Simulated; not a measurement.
Single-point calculation of Al$_{5}$Ga$_{4}$P$_{8}$

Al$_{5}$Ga$_{4}$P$_{8}$ (defect cell, 17 atoms in the cell), computed with DFT, PBE, plane waves, PAW, spin-polarised.

The structure derives from a Materials Project entry.

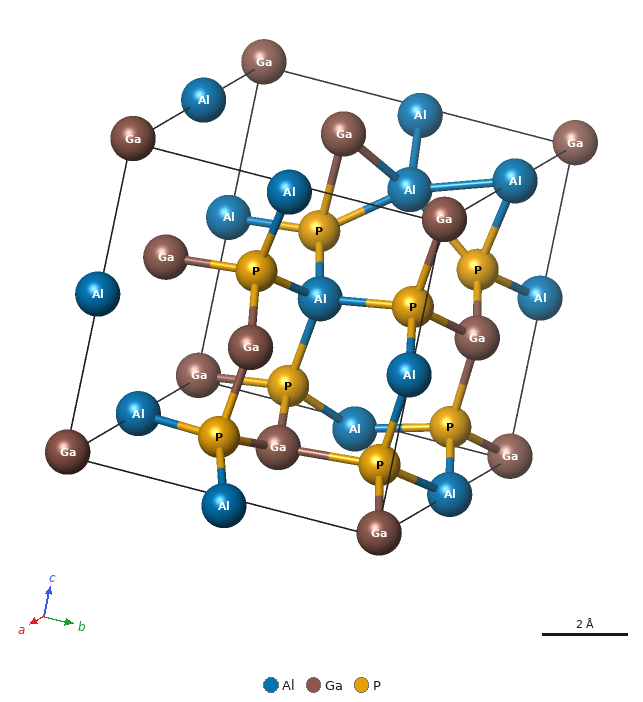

*The structure as given in the input (ball-and-stick view of the cell of the calculation, seen slightly off an axis). An atom can appear more than once, as a periodic image.*

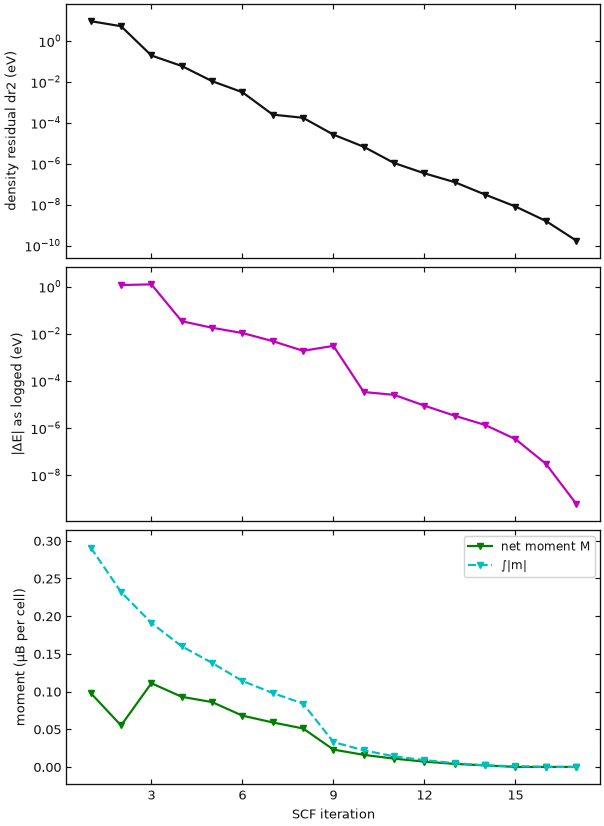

*Convergence of the self-consistent field: density residual dr2, size of the energy change and magnetic moment against the SCF iteration.*

The residual falls at every step. The net moment goes from 0.1 to 0.0 μB per cell, and ∫|m| falls to zero.

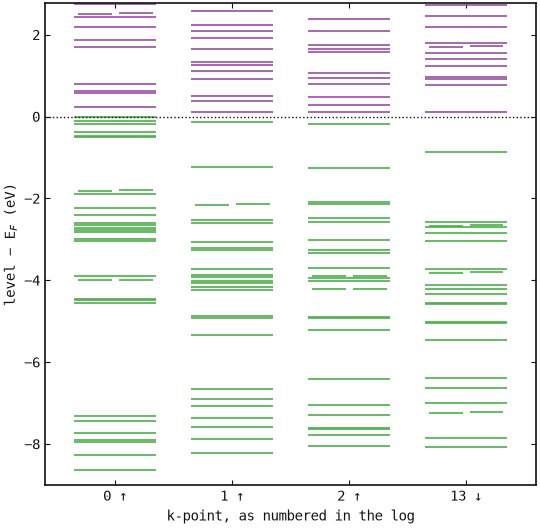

*Kohn–Sham levels near the Fermi level (dotted) at the few k-points that the log prints; levels within 0.02 eV of each other stand side by side.*

The system is metallic on the full mesh.

The input and output of the run follow.

### Input file
```yaml
crystal:
  lattice:
    - [3.8960751457, 3.8960751457, 5.5019999399]
    - [3.8960751457, -3.8960751457, -5.5019999399]
    - [-3.8960751457, 3.8960751457, -5.5019999399]
  atoms:
    - { symbol: Al, position: [0.4953134912, 0.5000212499, 0.5058288119] }
    - { symbol: Al, position: [0.5045765383, 0.0217933678, 0.0185571848] }
    - { symbol: Al, position: [-0.017764679, -0.0105213213, 0.5084031801] }
    - { symbol: Al, position: [0.0432226105, 0.5297291212, -0.0122596018] }
    - { symbol: Ga, position: [-0.0551597619, 0.4759003802, 0.4545726148] }
    - { symbol: Ga, position: [-0.0063089361, 0.0022235102, 0.010550486] }
    - { symbol: Ga, position: [0.4928860299, 0.0022547366, 0.5097528731] }
    - { symbol: Ga, position: [0.5223037327, 0.4756996576, 0.0319121247] }
    - { symbol: P, position: [0.7383833671, 0.8724398542, 0.6352356414] }
    - { symbol: P, position: [0.776391046, 0.3774687041, 0.1022933007] }
    - { symbol: P, position: [0.2416128923, 0.3651595806, 0.6245468486] }
    - { symbol: P, position: [0.2550669162, 0.893510302, 0.1396791424] }
    - { symbol: P, position: [0.2535539682, 0.3729236859, 0.1358330666] }
    - { symbol: P, position: [0.2415090912, 0.8721536841, 0.6323033029] }
    - { symbol: P, position: [0.7410287029, 0.8720380215, 0.1318102222] }
    - { symbol: P, position: [0.738250188, 0.3729593097, 0.6206137467] }
    - { symbol: Al, position: [0.295474498, 0.6339109032, 0.8396021945], spin: 1.0 }
basis:
  ecutwfc: 420
  xc_grid: 1
  ecutrho_ratio: 9
kpoints:
  mp_grid: { grid: [3, 3, 3], shift: [0.0, 0.0, 0.0] }
hamiltonian:
  xc: pbe
scf:
  occupations: { method: gaussian, width: 0.02 }
output:
  forces: true
  eigenvalues: true
magnetization:
  spin_polarized: true
```

Run as:
```bash
dft run input.yaml --threads 4 --pin off --max-ram 10240MiB --backend cpu --events-out ev --progress --plain --runs-dir out
```

### What the program printed
```
Engine: dft, aarch64-unknown-linux-gnu
Pseudopotentials: kind: paw
Pseudopotential: Al, paw, valence charge 3, recommended cutoff 420 eV (normal), Al.paw
Pseudopotential: Ga, paw, valence charge 13, recommended cutoff 420 eV (normal), Ga.paw
Pseudopotential: P, paw, valence charge 5, recommended cutoff 420 eV (normal), P.paw
Functional definition: PBE
  parameter kappa = 0.804
  parameter beta = 0.06672455060314922
  exchange = pbe_x(kappa = kappa, mu = beta*pi^2/3)
  correlation = pbe_c(beta = beta)
Crystal: 17 atoms, lattice volume = 334.068 Å³
Basis set: ecut = 420 eV, 6463 PW (Γ)
Bands: 71, of which v1, the nominal top of the filled ones, is band 54 counted from 1 (53 counted from 0)
Symmetry: 1 space group operations
Space group: P1 (ITA 1), of the structure as read, at distance tolerance 6.9e-5 Å
Magnetic group: BNS 1.1 (UNI 1), of the structure as read, at distance tolerance 6.9e-5 Å
k-points: 14 of 27 (time reversal used)
Non-local potential: Al, projectors of the file, l = 0: 2, l = 1: 2, l = 2: 1
Non-local potential: Ga, projectors of the file, l = 0: 2, l = 1: 2, l = 2: 3, l = 3: 1
Non-local potential: P, projectors of the file, l = 0: 2, l = 1: 2, l = 2: 2
PAW form: soft (Blöchl's): semilocal exchange-correlation on the pseudo side does not see the compensation charge
PAW one-centre angular grid: Al, 110 points (default); XC on 64 Gauss nodes
PAW one-centre angular grid: Ga, 590 points (default); XC on 64 Gauss nodes
PAW one-centre angular grid: P, 110 points (default); XC on 64 Gauss nodes
Initial density: superposition of atomic densities (chi_scale 0.1, normalization cell)
Starting moments: Σ|m| = 1 μB on 1 of 17 sites
Initial wavefunctions: pseudopotential atomic-orbital guess
Functional: x = pbe(κ = 0.804, μ = 0.2195149727645171), c = pbe(β = 0.06672455060314922)
SCF iter   1: F=—  HF=-23872.037961 eV  |F-HF|=—  |Δ(HF+E_count)|=         —  Δρ=2.28e-2 (↑2.20e-2 ↓2.28e-2)  dr2=9.53e0  dr2_m=4.19e-2  M=0.098 μB ∫|m|=0.291 μB  β_m=0.30  ethr=3.10e-3  ⟨swp⟩=9.2  Hψ=9753  notcnv=0  defer=40
preconditioner: auto → Kerker (q_TF=auto, 2.257 Å⁻¹)  [metal: Δε(μ)=0.018 eV  Ē_g=11.600 eV  σ=0.020 eV  W_gap=0.43  n_scr=58 (ndim 8)  ℏωp=21.0 eV  f_vac=0.000  D(μ)=3.02/eV (n_scr^D=14)]
spin=Collinear: Kerker preconditioning applied to the charge; magnetization (m = ρ↑ − ρ↓) channel mixes plain (no charge-response kernel on spin).
SCF iter   2: F=—  HF=-23870.862121 eV  |F-HF|=—  |Δ(HF+E_count)|=    1.18e0  Δρ=1.73e-2 (↑1.67e-2 ↓1.73e-2)  dr2=5.39e0  dr2_m=2.32e-2  M=0.055 μB ∫|m|=0.232 μB  β_m=0.30  ethr=3.10e-3  ⟨swp⟩=2.0  Hψ=2475  notcnv=0  defer=305
preconditioner: auto → Resta (q_TF=auto, 2.257 Å⁻¹)  ε∞=4.2  [insulator: Δε(μ)=0.068 eV  Ē_g=11.764 eV  σ=0.020 eV  W_gap=0.62  n_scr=58 (ndim 8)  ℏωp=21.0 eV  f_vac=0.000  D(μ)=3.04/eV (n_scr^D=14)  ε∞_Penn≈4.2]
spin=Collinear: Resta preconditioning applied to the charge; magnetization (m = ρ↑ − ρ↓) channel mixes plain (no charge-response kernel on spin).
SCF iter   3: F=—  HF=-23869.598700 eV  |F-HF|=—  |Δ(HF+E_count)|=    1.26e0  Δρ=4.25e-3 (↑4.03e-3 ↓4.25e-3)  dr2=2.00e-1  dr2_m=1.14e-2  M=0.111 μB ∫|m|=0.191 μB  β_m=0.30  ethr=3.10e-3  ⟨swp⟩=3.2  Hψ=3030  notcnv=0  defer=305
SCF iter   4: F=—  HF=-23869.564069 eV  |F-HF|=—  |Δ(HF+E_count)|=   3.46e-2  Δρ=2.63e-3 (↑2.46e-3 ↓2.63e-3)  dr2=6.12e-2  dr2_m=6.77e-3  M=0.093 μB ∫|m|=0.160 μB  β_m=0.30  ethr=1.87e-4  ⟨swp⟩=3.2  Hψ=4179  notcnv=0  defer=282
SCF iter   5: F=—  HF=-23869.582307 eV  |F-HF|=—  |Δ(HF+E_count)|=   1.82e-2  Δρ=1.56e-3 (↑1.56e-3 ↓1.51e-3)  dr2=1.11e-2  dr2_m=3.95e-3  M=0.086 μB ∫|m|=0.138 μB  β_m=0.30  ethr=5.72e-5  ⟨swp⟩=3.0  Hψ=2721  notcnv=0  defer=282
SCF iter   6: F=—  HF=-23869.593177 eV  |F-HF|=—  |Δ(HF+E_count)|=   1.09e-2  Δρ=1.02e-3 (↑1.02e-3 ↓1.01e-3)  dr2=3.19e-3  dr2_m=2.40e-3  M=0.068 μB ∫|m|=0.114 μB  β_m=0.30  ethr=1.04e-5  ⟨swp⟩=2.2  Hψ=3420  notcnv=0  defer=282
SCF iter   7: F=—  HF=-23869.598117 eV  |F-HF|=—  |Δ(HF+E_count)|=   4.94e-3  Δρ=7.11e-4 (↑6.89e-4 ↓7.11e-4)  dr2=2.56e-4  dr2_m=1.44e-3  M=0.059 μB ∫|m|=0.098 μB  β_m=0.30  ethr=2.98e-6  ⟨swp⟩=2.0  Hψ=2852  notcnv=0  defer=282
Mixer restart at iter 7: flushing history
spin-set hold released at iteration 7 (site moments contracting): the magnetisation degrees of freedom join the quasi-Newton model from the next iteration; the mixer history was flushed
SCF iter   8: F=—  HF=-23869.600035 eV  |F-HF|=—  |Δ(HF+E_count)|=   1.92e-3  Δρ=5.58e-4 (↑5.33e-4 ↓5.58e-4)  dr2=1.79e-4  dr2_m=8.74e-4  M=0.051 μB ∫|m|=0.084 μB  β_m=0.63  ethr=2.39e-7  ⟨swp⟩=3.0  Hψ=2705  notcnv=0  defer=282
SCF iter   9: F=—  HF=-23869.603147 eV  |F-HF|=—  |Δ(HF+E_count)|=   3.11e-3  Δρ=7.17e-5 (↑6.19e-5 ↓7.17e-5)  dr2=2.69e-5  dr2_m=1.12e-5  M=0.023 μB ∫|m|=0.033 μB  β_m=0.79  ethr=1.67e-7  ⟨swp⟩=3.7  Hψ=4251  notcnv=0  defer=282
SCF iter  10: F=—  HF=-23869.603181 eV  |F-HF|=—  |Δ(HF+E_count)|=   3.44e-5  Δρ=3.82e-5 (↑3.04e-5 ↓3.82e-5)  dr2=6.83e-6  dr2_m=3.06e-6  M=0.016 μB ∫|m|=0.022 μB  β_m=0.90  ethr=2.51e-8  ⟨swp⟩=2.7  Hψ=2958  notcnv=0  defer=282
SCF iter  11: F=—  HF=-23869.603207 eV  |F-HF|=—  |Δ(HF+E_count)|=   2.61e-5  Δρ=2.05e-5 (↑1.95e-5 ↓2.05e-5)  dr2=1.10e-6  dr2_m=1.07e-6  M=0.011 μB ∫|m|=0.014 μB  β_m=0.94  ethr=6.39e-9  ⟨swp⟩=2.8  Hψ=3465  notcnv=0  defer=282
SCF iter  12: F=—  HF=-23869.603216 eV  |F-HF|=—  |Δ(HF+E_count)|=   9.07e-6  Δρ=1.34e-5 (↑1.29e-5 ↓1.34e-5)  dr2=3.44e-7  dr2_m=4.12e-7  M=0.007 μB ∫|m|=0.009 μB  β_m=0.92  ethr=1.02e-9  ⟨swp⟩=3.4  Hψ=3924  notcnv=0  defer=282
SCF iter  13: F=—  HF=-23869.603220 eV  |F-HF|=—  |Δ(HF+E_count)|=   3.39e-6  Δρ=7.77e-6 (↑7.77e-6 ↓6.25e-6)  dr2=1.27e-7  dr2_m=1.33e-7  M=0.004 μB ∫|m|=0.005 μB  β_m=0.96  ethr=3.22e-10  ⟨swp⟩=3.4  Hψ=3975  notcnv=0  defer=282
SCF iter  14: F=—  HF=-23869.603221 eV  |F-HF|=—  |Δ(HF+E_count)|=   1.38e-6  Δρ=3.26e-6 (↑3.26e-6 ↓2.99e-6)  dr2=3.14e-8  dr2_m=2.64e-8  M=0.002 μB ∫|m|=0.002 μB  β_m=0.98  ethr=9.35e-11  ⟨swp⟩=15.8  Hψ=12339  notcnv=0
SCF iter  15: F=—  HF=-23869.603221 eV  |F-HF|=—  |Δ(HF+E_count)|=   3.47e-7  Δρ=1.06e-6 (↑1.06e-6 ↓8.81e-7)  dr2=8.21e-9  dr2_m=2.13e-9  M=0.000 μB ∫|m|=0.001 μB  β_m=0.99  ethr=2.94e-11  ⟨swp⟩=5.9  Hψ=7513  notcnv=0
SCF iter  16: F=—  HF=-23869.603221 eV  |F-HF|=—  |Δ(HF+E_count)|=   3.14e-8  Δρ=3.76e-7 (↑3.76e-7 ↓3.70e-7)  dr2=1.62e-9  dr2_m=1.15e-10  M=0.000 μB ∫|m|=0.000 μB  β_m=0.85  ethr=7.67e-12  ⟨swp⟩=4.8  Hψ=6228  notcnv=0
SCF iter  17: F=-23869.603221 eV  HF=-23869.603221 eV  |F-HF|=3.46e-10  |Δ(HF+E_count)|=  6.33e-10  Δρ=1.52e-7 (↑1.40e-7 ↓1.52e-7)  dr2=1.78e-10  dr2_m=2.01e-11  M=0.000 μB ∫|m|=0.000 μB  ethr=1.51e-12  ⟨swp⟩=3.2  Hψ=5222  notcnv=0
SCF 1 converged in 17 iterations: F = -23869.603221 eV  dr2 = 1.78e-10
  greatest PAW one-centre occupation: 0.995 electrons in one spin orbital (limit 2), on the Ga atom at site 7 (counted from 0), in its partial waves of l = 2
WARN: the starting moments were not kept: the SCF closed with an absolute magnetisation of 4.1e-5 μB, where they sum to 1 μB in size (1 site). That is at most 0.1 of that sum. Measured as dr2_m measures the in/out step, that magnetisation stands 4.2e-11 eV from none, at or under the dr2_threshold of 1.0e-7 eV: it is no larger than a step whose dr2_m would equal this threshold. The system may hold no moment; this SCF shows only that its start led to no more than that. To try another start: raise the starting moments (crystal.atoms[].spin, magnetization.per_species, magnetization.initial_magnetization, or on a non-collinear deck that types none of these the spinor_matrix: blocks that start its atoms; where the total moment is fixed, keep their sum and leave initial_magnetization as it is; typed ones take the place of any that the run laid by itself, positive ones on a crystal's lanthanoids without a Hubbard term where scf.initial_density.shell_occupations: [] is typed) or, if the notice of its spin-set hold's release reads "site moments contracting" or "site moments show no strong build", lengthen the hold (scf.mixing.spin_hold: { on: { confirm: 4 } }). Each may lead to a state that holds a moment. A second SCF, from the converged charge density, with the starting moments and any scf.initial_density.shell_occupations laid on it anew, would have followed, and was not run: the deck does not ask for one (magnetization.retry_lost_moments is false, the default). To let it run, set magnetization.retry_lost_moments: true and run the deck again, where that key's refused combinations let it; where memory then withholds it, that run's warning says so.
SCF converged after 17 iterations
Magnetization: 0.0000 μB (53.5000 up, 53.5000 down)
Absolute magnetization: 0.0000 μB (∫|ρ↑−ρ↓|, with the PAW one-centre terms)
Spin contamination: 0.0000 ħ² per cell (⟨S²⟩ above its minimum at these occupations)
Per-site moments (μB) at R_I (Å): [(1.6854741873215497e-7, 0.9708347181471255), (-1.9622518121126462e-7, 0.9530774435202418), (1.873881039634709e-6, 0.9725177666327123), (4.689512190519771e-7, 0.9691722342959908), (-4.3798889621523476e-7, 0.9433124754530392), (-1.362675625643326e-8, 0.9717017531231514), (-1.4949891501338125e-8, 0.971657671411114), (-4.556663850812447e-7, 0.9432960020306336), (2.0169158224009948e-7, 0.9725177666327123), (2.312737295645597e-8, 0.9432960020306336), (2.1169358962541907e-7, 0.9774174440265597), (5.962237432057788e-7, 0.9691722342959908), (2.9520999060077927e-7, 0.9708351895465633), (5.058295177779626e-7, 0.9810200120601803), (5.035970124391995e-7, 0.9810100598015797), (3.0148247807267036e-7, 0.9708347181471255), (2.9867363484948564e-6, 0.9909850951053562)]
Free energy (F): -23869.603221 eV
Harris-Foulkes:  -23869.603221 eV  (|F-HF|=3.46e-10)
Internal energy: -23869.602243 eV  (E = F + TS)
E sigma→0 (E₀):  -23869.602732 eV
Entropy (-TS):   -0.000979 eV (-0.058 meV/atom)
Fermi energy:    7.901114 eV
--- Per-component energies (eV) ---
  E_band       = -213.945796
  E_kinetic    = 1146.168904
  E_local      = -10306.340613  (includes V_loc(G=0)·N_el)
  E_nonlocal   = 2023.470385
  E_hartree    = 4755.240928
  E_xc         = -970.256861
  E_vxc        = -866.848154  (∫ρ·V_xc dr)
  E_paw        = -14846.096368  (= ΣΔE_a)
  E_vpaw       = -1720.878133  (= ΣTr[D̂ρ^β])
  E_aug_tail   = -0.000003  (compensation charges beyond the density's cutoff)
  E_ewald      = -5671.788616
  E_smearing   = -0.000979  (= −TS)
  E_closure    = 0.000000  (closes the sum)
  Σ components = -23869.603221   (vs F -23869.603221, Δ=0.00e0)
--- Forces (eV/Å), atoms counted from 1 ---
  atom   1  Al    -0.00524833     0.00007241     0.00266536
  atom   2  Al     0.00113072    -0.00060373    -0.00053556
  atom   3  Al     0.00333129     0.00020116     0.00205713
  atom   4  Al     0.00096342    -0.00008029     0.00049800
  atom   5  Ga    -0.00346414    -0.00008848     0.00064570
  atom   6  Ga     0.00206135     0.00308256    -0.00031241
  atom   7  Ga     0.00170433    -0.00290774    -0.00057166
  atom   8  Ga    -0.00409157     0.00090854     0.00016251
  atom   9  P     -0.00030280     0.00003855    -0.00109131
  atom  10  P      0.00157246     0.00051591     0.00015506
  atom  11  P      0.00204981     0.00010803     0.00006058
  atom  12  P     -0.00003094    -0.00020299    -0.00282938
  atom  13  P      0.00236529     0.00140900    -0.00024188
  atom  14  P     -0.00166880     0.00008862    -0.00161610
  atom  15  P     -0.00156061    -0.00029376    -0.00142747
  atom  16  P      0.00215362    -0.00147951    -0.00027439
  atom  17  Al    -0.00093975    -0.00076488     0.00270818
  max |Σ_I F_I| component: 5.24e-5 eV/Å
--- Band table (eV; the first three rows and the last of 28) ---
  k-point 0 ↑: bands = ["-8.2664", "-8.1685", "-8.1368", "-8.1355", "-8.1205", "-8.1030", "-8.0880", "-8.0669", "-8.0495", "-8.0343", "-7.9456", "-7.9230", "-7.9092", "-7.9042", "-7.8849", "-7.8641", "-7.8212", "-7.8176", "-7.8065", "-7.8018", "-5.8329", "-4.0827", "-4.0696", "-3.8988", "-3.8397", "-3.2658", "-3.1499", "-3.1232", "-0.7397", "-0.3638", "-0.0462", "-0.0090", "0.1671", "0.4703", "0.5768", "3.3516", "3.4154", "3.4485", "3.8949", "3.8985", "4.0021", "4.8478", "4.9124", "5.0683", "5.1316", "5.1772", "5.2615", "5.2892", "5.4959", "5.6641", "5.9966", "6.0870", "6.1050", "7.3893", "7.4147", "7.5224", "7.7302", "7.7803", "7.8931", "8.1392", "8.4871", "8.5139", "8.6978", "9.6076", "9.7663", "10.0959", "10.3422", "10.4011", "10.4203", "10.6389", "10.7190"]
  k-point 1 ↑: bands = ["-8.2607", "-8.1543", "-8.1402", "-8.1334", "-8.1229", "-8.1173", "-8.0863", "-8.0687", "-8.0486", "-8.0359", "-7.9409", "-7.9181", "-7.9078", "-7.9054", "-7.8883", "-7.8701", "-7.8182", "-7.8138", "-7.8107", "-7.8060", "-5.5239", "-4.6749", "-3.9840", "-3.8242", "-3.7338", "-3.5126", "-3.3956", "-3.3668", "-0.3250", "0.0132", "0.3241", "0.5438", "0.8243", "0.9874", "1.2352", "2.5655", "2.9746", "3.0296", "3.6535", "3.7370", "3.8285", "3.8929", "3.9891", "4.0202", "4.1667", "4.6411", "4.6922", "4.8376", "5.3019", "5.3613", "5.7443", "5.7613", "6.6602", "7.7786", "8.0154", "8.2751", "8.3915", "8.8227", "9.0063", "9.1526", "9.2425", "9.5401", "9.8091", "9.9934", "10.1463", "10.4823", "10.7412", "10.8174", "11.0326", "11.0577", "11.2454"]
  k-point 2 ↑: bands = ["-8.2659", "-8.1679", "-8.1361", "-8.1356", "-8.1208", "-8.1016", "-8.0874", "-8.0665", "-8.0485", "-8.0339", "-7.9453", "-7.9229", "-7.9125", "-7.9066", "-7.8851", "-7.8642", "-7.8214", "-7.8177", "-7.8066", "-7.8019", "-5.5196", "-4.6628", "-3.9395", "-3.9168", "-3.7259", "-3.4690", "-3.4459", "-3.3330", "-0.1424", "0.1272", "0.2556", "0.2938", "0.6006", "0.8639", "1.4933", "2.6915", "2.9874", "3.0079", "3.6836", "3.6923", "3.8836", "3.9574", "3.9981", "4.0067", "4.1922", "4.5599", "4.6446", "4.8851", "5.3147", "5.4144", "5.7548", "5.8239", "6.6514", "7.7155", "8.0064", "8.1899", "8.3819", "8.6930", "8.8394", "8.9533", "9.4768", "9.5595", "9.6465", "9.9933", "10.2749", "10.6874", "10.7520", "10.8757", "10.9211", "11.0074", "11.2526"]
  k-point 13 ↓: bands = ["-8.2654", "-8.1683", "-8.1356", "-8.1347", "-8.1215", "-8.1032", "-8.0878", "-8.0669", "-8.0497", "-8.0343", "-7.9465", "-7.9232", "-7.9084", "-7.9047", "-7.8849", "-7.8641", "-7.8215", "-7.8175", "-7.8066", "-7.8018", "-5.4337", "-4.3277", "-4.1793", "-4.1449", "-3.9418", "-3.9116", "-3.1322", "-3.1045", "-0.1717", "0.0446", "0.6585", "0.6729", "0.9111", "1.2641", "1.5114", "2.4526", "2.8489", "2.8867", "3.3136", "3.3343", "3.5715", "3.6914", "3.7738", "4.0829", "4.0929", "4.1724", "4.8619", "5.0614", "5.1999", "5.2364", "5.2456", "5.3285", "7.0264", "8.0000", "8.6739", "8.8279", "8.8638", "9.1429", "9.3050", "9.4589", "9.6057", "9.6182", "9.7006", "10.0995", "10.3583", "10.6221", "10.8272", "10.9319", "11.0907", "11.3545", "11.4856"]
```

### Summary

| quantity | value |
| --- | --- |
| outcome | converged |
| electrons treated | 107 |
| free energy | −23869.6032 eV |
| Fermi energy | 7.901 eV |
| gap on the k-point mesh | none (metallic) |
| net moment of the cell | 0.00 μB |
| integrated absolute moment | 0.00 μB |
| largest force (length of the vector) | 0.006 eV/Å |
| hardware | 4 threads of Arm Neoverse V1, 24 GiB of memory available, shared host |
| wall time | 46 s (CPU time 3 min) |
| peak memory | 1.4 GiB |

### Notes

Settings chosen away from the usual ones: basis.xc_grid set to 1 (from 2); basis.ecutrho_ratio set to 9. Warnings of the run: some starting moments were not kept.
